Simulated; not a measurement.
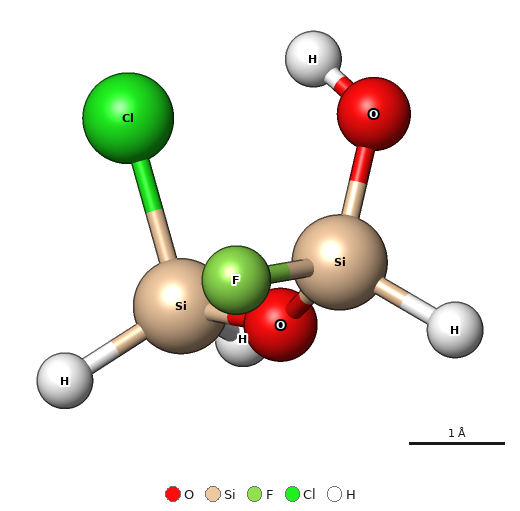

**Figure 1.** The input geometry (ball-and-stick view, seen at a tilt). Bond lengths as drawn: Cl–Si 2.06 Å, F–Si 1.59 Å, H–O 0.96 Å, H–Si 1.46 to 1.48 Å and O–Si 1.62 to 1.63 Å.

**Molecular dynamics, with input and output: Si$_{2}$H$_{4}$ClO$_{2}$F (part 1 of 3)**

The run: molecular dynamics of Si$_{2}$H$_{4}$ClO$_{2}$F, SMILES O[SiH](F)O[SiH2]Cl. Method and program: RKS BLYP/6-31G*.

The geometry comes from this level: PBE0-D4/def2-TZVP.

**What the program printed**
```
Functional definition: BLYP
  name "BLYP"
  cite "Becke, Phys. Rev. A 38, 3098 (1988) doi:10.1103/PhysRevA.38.3098"
  cite "Lee, Yang & Parr, Phys. Rev. B 37, 785 (1988) doi:10.1103/PhysRevB.37.785"
  parameter beta = 0.0042
  parameter a = 0.04918
  parameter b = 0.132
  parameter c = 0.2533
  parameter d = 0.349
  exchange = b88_x(beta = beta)
  correlation = lyp_c(a = a, b = b, c = c, d = d)
1213 factors; their error is unknown
mean field evaluation 1: about -35145.6370 eV, gradient 8.5e1 eV
mean field evaluation 2: about -35100.6701 eV, gradient 1.7e2 eV
mean field evaluation 4: about -35157.1440 eV, gradient 1.5e1 eV
mean field evaluation 8: about -35157.4899 eV, gradient 7.5e-2 eV
mean field evaluation 16: about -35157.3980 eV, gradient 3.9e-5 eV
mean field -35157.39795314 eV, -1292.0105442377 hartree, gradient 3.9e-5 eV, S^2 0.000000; 0 other end points of the search recorded, 0 dependent functions left out
the calculation of the forces begins
reference -35157.39832463 eV, -1292.0105578896 hartree; 37, 37 occupied and 73, 73 virtual orbitals, 1213 factors
md step     0: t =     0.00 fs  T =  1350.0 K  F+E_penalty+E_count = -35157.39795314 eV  E_kin = 1.745010 eV  (28 SCF iters)
these checks for a lower state are left out or cut short: starts, cluster_reference, orbital_swaps, neighbouring_geometries, increment
1213 factors; their error is unknown
mean field -35157.35738720 eV, -1292.0090534670 hartree, gradient 2.3e-5 eV, S^2 0.000000; 0 other end points of the search recorded, 0 dependent functions left out
the calculation of the forces begins
reference -35157.35775793 eV, -1292.0090670910 hartree; 37, 37 occupied and 73, 73 virtual orbitals, 1213 factors
md step     1: t =     1.00 fs  T =  1293.5 K  F+E_penalty+E_count = -35157.35738720 eV  E_kin = 1.672035 eV  (28 SCF iters)
[... from here on the SCF iterations and repeated set-up lines of each step are left out, up to the last step ...]
md step     2: t =     2.00 fs  T =  1193.5 K  F+E_penalty+E_count = -35157.23299318 eV  E_kin = 1.542706 eV  (30 SCF iters)
md step     3: t =     3.00 fs  T =  1047.6 K  F+E_penalty+E_count = -35157.10646863 eV  E_kin = 1.354093 eV  (30 SCF iters)
md step     4: t =     4.00 fs  T =   927.0 K  F+E_penalty+E_count = -35157.03830356 eV  E_kin = 1.198286 eV  (29 SCF iters)
md step     5: t =     5.00 fs  T =  1016.5 K  F+E_penalty+E_count = -35157.01307866 eV  E_kin = 1.313961 eV  (28 SCF iters)
md step     6: t =     6.00 fs  T =  1026.9 K  F+E_penalty+E_count = -35156.93644223 eV  E_kin = 1.327362 eV  (29 SCF iters)
md step     7: t =     7.00 fs  T =  1009.1 K  F+E_penalty+E_count = -35156.79524199 eV  E_kin = 1.304346 eV  (29 SCF iters)
md step     8: t =     8.00 fs  T =   938.8 K  F+E_penalty+E_count = -35156.74938506 eV  E_kin = 1.213520 eV  (29 SCF iters)
md step     9: t =     9.00 fs  T =   983.2 K  F+E_penalty+E_count = -35156.81108368 eV  E_kin = 1.270857 eV  (29 SCF iters)
md step    10: t =    10.00 fs  T =  1047.2 K  F+E_penalty+E_count = -35156.84271949 eV  E_kin = 1.353581 eV  (30 SCF iters)
md step    11: t =    11.00 fs  T =  1058.9 K  F+E_penalty+E_count = -35156.84570919 eV  E_kin = 1.368779 eV  (30 SCF iters)
md step    12: t =    12.00 fs  T =  1177.4 K  F+E_penalty+E_count = -35156.87493724 eV  E_kin = 1.521911 eV  (29 SCF iters)
md step    13: t =    13.00 fs  T =  1263.0 K  F+E_penalty+E_count = -35156.93986336 eV  E_kin = 1.632532 eV  (29 SCF iters)
md step    14: t =    14.00 fs  T =  1353.7 K  F+E_penalty+E_count = -35157.03024877 eV  E_kin = 1.749815 eV  (29 SCF iters)
md step    15: t =    15.00 fs  T =  1373.1 K  F+E_penalty+E_count = -35157.10213289 eV  E_kin = 1.774879 eV  (29 SCF iters)
md step    16: t =    16.00 fs  T =  1396.3 K  F+E_penalty+E_count = -35157.12913955 eV  E_kin = 1.804873 eV  (29 SCF iters)
md step    17: t =    17.00 fs  T =  1231.7 K  F+E_penalty+E_count = -35157.09943502 eV  E_kin = 1.592157 eV  (29 SCF iters)
md step    18: t =    18.00 fs  T =  1147.5 K  F+E_penalty+E_count = -35157.03603737 eV  E_kin = 1.483301 eV  (29 SCF iters)
md step    19: t =    19.00 fs  T =  1076.1 K  F+E_penalty+E_count = -35156.99668990 eV  E_kin = 1.391017 eV  (29 SCF iters)
md step    20: t =    20.00 fs  T =  1089.0 K  F+E_penalty+E_count = -35156.95138164 eV  E_kin = 1.407617 eV  (30 SCF iters)
md step    21: t =    21.00 fs  T =  1085.1 K  F+E_penalty+E_count = -35156.85098158 eV  E_kin = 1.402641 eV  (30 SCF iters)
md step    22: t =    22.00 fs  T =  1078.8 K  F+E_penalty+E_count = -35156.71521479 eV  E_kin = 1.394403 eV  (30 SCF iters)
md step    23: t =    23.00 fs  T =   990.4 K  F+E_penalty+E_count = -35156.60488339 eV  E_kin = 1.280151 eV  (30 SCF iters)
md step    24: t =    24.00 fs  T =   998.6 K  F+E_penalty+E_count = -35156.54827534 eV  E_kin = 1.290739 eV  (30 SCF iters)
md step    25: t =    25.00 fs  T =   943.1 K  F+E_penalty+E_count = -35156.50916752 eV  E_kin = 1.219037 eV  (30 SCF iters)
md step    26: t =    26.00 fs  T =   965.1 K  F+E_penalty+E_count = -35156.46809031 eV  E_kin = 1.247450 eV  (30 SCF iters)
md step    27: t =    27.00 fs  T =   921.1 K  F+E_penalty+E_count = -35156.45216354 eV  E_kin = 1.190669 eV  (30 SCF iters)
md step    28: t =    28.00 fs  T =   873.5 K  F+E_penalty+E_count = -35156.46269125 eV  E_kin = 1.129085 eV  (31 SCF iters)
md step    29: t =    29.00 fs  T =   898.8 K  F+E_penalty+E_count = -35156.45868254 eV  E_kin = 1.161779 eV  (31 SCF iters)
md step    30: t =    30.00 fs  T =   822.1 K  F+E_penalty+E_count = -35156.45427411 eV  E_kin = 1.062663 eV  (31 SCF iters)
md step    31: t =    31.00 fs  T =   879.4 K  F+E_penalty+E_count = -35156.48224185 eV  E_kin = 1.136760 eV  (29 SCF iters)
md step    32: t =    32.00 fs  T =  1046.4 K  F+E_penalty+E_count = -35156.55845201 eV  E_kin = 1.352566 eV  (29 SCF iters)
md step    33: t =    33.00 fs  T =  1244.1 K  F+E_penalty+E_count = -35156.66502990 eV  E_kin = 1.608081 eV  (30 SCF iters)
md step    34: t =    34.00 fs  T =  1260.9 K  F+E_penalty+E_count = -35156.75522313 eV  E_kin = 1.629871 eV  (30 SCF iters)
md step    35: t =    35.00 fs  T =  1331.7 K  F+E_penalty+E_count = -35156.80853571 eV  E_kin = 1.721347 eV  (29 SCF iters)
md step    36: t =    36.00 fs  T =  1395.9 K  F+E_penalty+E_count = -35156.85792326 eV  E_kin = 1.804325 eV  (29 SCF iters)
md step    37: t =    37.00 fs  T =  1420.5 K  F+E_penalty+E_count = -35156.90160646 eV  E_kin = 1.836145 eV  (28 SCF iters)
md step    38: t =    38.00 fs  T =  1364.4 K  F+E_penalty+E_count = -35156.90200917 eV  E_kin = 1.763613 eV  (29 SCF iters)
md step    39: t =    39.00 fs  T =  1332.3 K  F+E_penalty+E_count = -35156.86832548 eV  E_kin = 1.722186 eV  (29 SCF iters)
md step    40: t =    40.00 fs  T =  1194.9 K  F+E_penalty+E_count = -35156.82209916 eV  E_kin = 1.544543 eV  (29 SCF iters)
md step    41: t =    41.00 fs  T =  1229.7 K  F+E_penalty+E_count = -35156.78232429 eV  E_kin = 1.589519 eV  (29 SCF iters)
md step    42: t =    42.00 fs  T =  1266.9 K  F+E_penalty+E_count = -35156.75001201 eV  E_kin = 1.637620 eV  (29 SCF iters)
md step    43: t =    43.00 fs  T =  1197.5 K  F+E_penalty+E_count = -35156.68435874 eV  E_kin = 1.547845 eV  (29 SCF iters)
md step    44: t =    44.00 fs  T =   996.1 K  F+E_penalty+E_count = -35156.59403890 eV  E_kin = 1.287498 eV  (29 SCF iters)
md step    45: t =    45.00 fs  T =   993.8 K  F+E_penalty+E_count = -35156.50323640 eV  E_kin = 1.284576 eV  (29 SCF iters)
md step    46: t =    46.00 fs  T =   957.5 K  F+E_penalty+E_count = -35156.41487485 eV  E_kin = 1.237639 eV  (29 SCF iters)
md step    47: t =    47.00 fs  T =   912.4 K  F+E_penalty+E_count = -35156.32925591 eV  E_kin = 1.179406 eV  (29 SCF iters)
md step    48: t =    48.00 fs  T =   961.7 K  F+E_penalty+E_count = -35156.27331502 eV  E_kin = 1.243098 eV  (29 SCF iters)
md step    49: t =    49.00 fs  T =  1020.5 K  F+E_penalty+E_count = -35156.26558845 eV  E_kin = 1.319068 eV  (29 SCF iters)
these checks for a lower state are left out or cut short: starts, cluster_reference, orbital_swaps, neighbouring_geometries, increment
1213 factors; their error is unknown
mean field -35156.25626274 eV, -1291.9685878892 hartree, gradient 2.0e-5 eV, S^2 0.000000; 0 other end points of the search recorded, 0 dependent functions left out
the calculation of the forces begins
reference -35156.25662563 eV, -1291.9686012254 hartree; 37, 37 occupied and 73, 73 virtual orbitals, 1213 factors
1213 factors; their error is unknown
mean field evaluation 416: about -35156.3472 eV, gradient 5.5e-1 eV
mean field -35156.25626274 eV, -1291.9685878892 hartree, gradient 1.9e-5 eV, S^2 0.000000; 1 other end points of the search recorded, 0 dependent functions left out
the calculation of the forces begins
reference -35156.25662563 eV, -1291.9686012254 hartree; 37, 37 occupied and 73, 73 virtual orbitals, 1213 factors
md step    50: t =    50.00 fs  T =  1011.7 K  F+E_penalty+E_count = -35156.25626274 eV  E_kin = 1.307721 eV  (29 SCF iters)
```

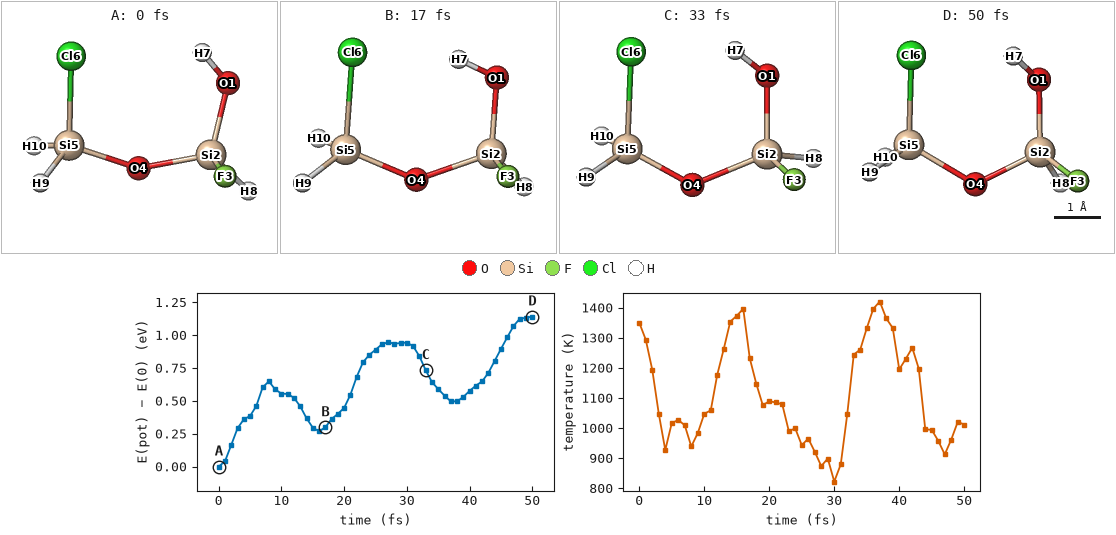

**Figure 2.** Frames of the molecular dynamics (ball-and-stick, seen on its broad side) above the curves, on which the letters mark them. The trajectory kept here has 51 frames over 50 fs. The temperature starts at 1350 K, ranges from 822 to 1421 K and averages 1094 K over the second half. The potential energy ends 1.142 eV above its first value. After an unweighted best fit of the last frame on the first, the root-mean-square displacement is 0.42 Å.

```
Total energy: -35156.25662563 eV, -1291.9686012254 hartree
Atom 0 at    -0.402793     0.221022     1.575765 Å, force     0.283682     1.292139     1.933087 eV/Å
Atom 1 at    -0.856443    -0.897968     0.557133 Å, force     0.221853    -4.130499     1.574357 eV/Å
Atom 2 at    -2.381187    -0.964283     0.263967 Å, force    -2.629846     0.361930    -0.355771 eV/Å
Atom 3 at    -0.069754    -0.932037    -0.811487 Å, force     2.210633     1.943088    -2.997488 eV/Å
Atom 4 at     1.143449     0.174659    -1.197353 Å, force    -2.048128    -0.029158    -2.633705 eV/Å
Atom 5 at     1.110201     1.978002    -0.170022 Å, force     0.589022     0.673745     0.313858 eV/Å
Atom 6 at    -0.331593     1.153801     1.308838 Å, force    -0.062602     0.186699     0.141569 eV/Å
Atom 7 at    -0.416713    -2.300866     0.891770 Å, force    -0.444326     0.374838     1.105570 eV/Å
Atom 8 at     0.745521     0.731373    -2.579338 Å, force     0.506337    -0.434459     0.592004 eV/Å
Atom 9 at     2.336299    -0.605250    -1.228925 Å, force     1.373373    -0.238323     0.326519 eV/Å
Dipole moment:     0.336370     0.259589    -0.122784 e Å
```

**Trajectory as extended XYZ (Å, eV, eV/Å), 44 of the 51 frames kept, from step=0 to step=50**
```
10
Properties=species:S:1:pos:R:3:forces:R:3 step=0 time_fs=0.0 energy=-35157.39795 temperature=1350.0
O    -0.7519    0.1590    1.9817    0.0197  -0.1394   1.1280
Si   -0.8437   -0.9125    0.7719   -0.1170  -0.7832   0.4070
F    -2.2391   -0.7909    0.0205   -1.0442   0.0578  -0.5760
O     0.3113   -0.6730   -0.3502    0.4022  -0.5632  -0.2289
Si    1.0934    0.4277   -1.2488    0.4857   0.0037  -0.6722
Cl    0.7500    2.3054   -0.4688   -0.0990   0.7886   0.2700
H    -0.6358    1.0893    1.7766    0.1004   0.8484  -0.1958
H    -0.7255   -2.2592    1.3344    0.0746  -0.1999   0.1139
H     0.5786    0.4271   -2.6321   -0.0425   0.0119  -0.2266
H     2.5457    0.1758   -1.1823    0.2202  -0.0247  -0.0194
10
Properties=species:S:1:pos:R:3:forces:R:3 step=1 time_fs=1.0 energy=-35157.35739 temperature=1293.5
O    -0.7566    0.1577    1.9673    0.3516   2.0806   1.2133
Si   -0.8467   -0.9037    0.7739    0.1336  -1.4586  -0.2007
F    -2.2363   -0.7886    0.0272   -1.3633   0.0895  -0.7011
O     0.3000   -0.6796   -0.3629    0.4746  -0.3361  -0.3289
Si    1.0972    0.4227   -1.2519    0.2990  -0.0507  -0.6131
Cl    0.7515    2.3045   -0.4548   -0.0614   0.6383   0.1946
H    -0.6046    1.1095    1.7036   -0.1424  -0.8086   0.3102
H    -0.6978   -2.2657    1.2831    0.0165  -0.2281   0.2659
H     0.6083    0.4230   -2.6484   -0.0559   0.0593  -0.1507
H     2.5387    0.1469   -1.1769    0.3478   0.0143   0.0105
10
Properties=species:S:1:pos:R:3:forces:R:3 step=2 time_fs=2.0 energy=-35157.23299 temperature=1193.5
O    -0.7601    0.1585    1.9540    0.6918   3.7003   1.2848
Si   -0.8491   -0.8961    0.7763    0.3458  -2.1034  -0.7742
F    -2.2345   -0.7863    0.0344   -1.6436   0.1108  -0.8011
O     0.2878   -0.6863   -0.3763    0.5326  -0.1309  -0.3978
Si    1.0999    0.4176   -1.2543    0.1867  -0.1204  -0.5429
Cl    0.7526    2.3033   -0.4409   -0.0276   0.5061   0.1256
H    -0.5728    1.1279    1.6377   -0.3921  -1.9235   0.7823
H    -0.6717   -2.2735    1.2336   -0.0400  -0.2132   0.4003
H     0.6378    0.4152   -2.6610   -0.0874   0.1151  -0.1226
H     2.5326    0.1175   -1.1730    0.4337   0.0590   0.0455
10
Properties=species:S:1:pos:R:3:forces:R:3 step=3 time_fs=3.0 energy=-35157.10647 temperature=1047.6
O    -0.7614    0.1622    1.9421    0.9293   4.4538   1.4454
Si   -0.8510   -0.8900    0.7789    0.5627  -2.6980  -1.2424
F    -2.2326   -0.7843    0.0421   -1.9181   0.1282  -0.8863
O     0.2749   -0.6931   -0.3902    0.5858   0.0711  -0.4511
Si    1.1025    0.4127   -1.2563    0.0714  -0.2133  -0.4843
Cl    0.7544    2.3016   -0.4279    0.0053   0.3859   0.0582
H    -0.5411    1.1301    1.5864   -0.5452  -2.2624   1.0557
H    -0.6473   -2.2830    1.1866   -0.0990  -0.1480   0.5166
H     0.6690    0.4027   -2.6732   -0.1234   0.1792  -0.0983
H     2.5250    0.0855   -1.1692    0.5312   0.1036   0.0865
10
Properties=species:S:1:pos:R:3:forces:R:3 step=5 time_fs=5.0 energy=-35157.01308 temperature=1016.5
O    -0.7599    0.1747    1.9196    0.8318   3.6851   2.2574
Si   -0.8533   -0.8838    0.7855    0.7927  -4.0478  -2.0053
F    -2.2340   -0.7821    0.0561   -2.1882   0.1385  -0.8931
O     0.2474   -0.7091   -0.4184    0.7267   0.5177  -0.5456
Si    1.1078    0.4072   -1.2615   -0.0319  -0.5716  -0.5380
Cl    0.7609    2.2990   -0.4039    0.0720   0.1609  -0.0812
H    -0.5131    1.0711    1.5214   -0.2882  -0.7890   0.8464
H    -0.6134   -2.3201    1.1216   -0.2349   0.3551   0.6053
H     0.7246    0.3758   -2.7108   -0.1205   0.3039   0.2055
H     2.5215    0.0177   -1.1639    0.4404   0.2472   0.1486
10
Properties=species:S:1:pos:R:3:forces:R:3 step=6 time_fs=6.0 energy=-35156.93644 temperature=1026.9
O    -0.7558    0.1848    1.9088    0.3859   1.9910   3.1165
Si   -0.8537   -0.8820    0.7894    0.8069  -4.5988  -2.3038
F    -2.2365   -0.7809    0.0643   -2.2334   0.1409  -0.8516
O     0.2324   -0.7169   -0.4344    0.7788   0.6880  -0.5223
Si    1.1101    0.4044   -1.2648    0.0740  -0.7290  -0.6094
Cl    0.7640    2.2991   -0.3923    0.1169   0.0170  -0.1595
H    -0.5074    1.0217    1.5017    0.2450   1.1886   0.1367
H    -0.6089   -2.3371    1.1052   -0.2661   0.5927   0.6239
H     0.7444    0.3675   -2.7306   -0.1057   0.3512   0.3948
H     2.5304   -0.0168   -1.1705    0.1977   0.3584   0.1749
```

Timing: the run behind this (10 atoms in its input) took 22 s of wall time on 4 threads of AMD EPYC 9R05. The command was `dft run in.yaml --threads 4 --pin off --events-out ev --progress --plain --max-ram 10444MiB`. The host was shared with other jobs. The program was a development build.
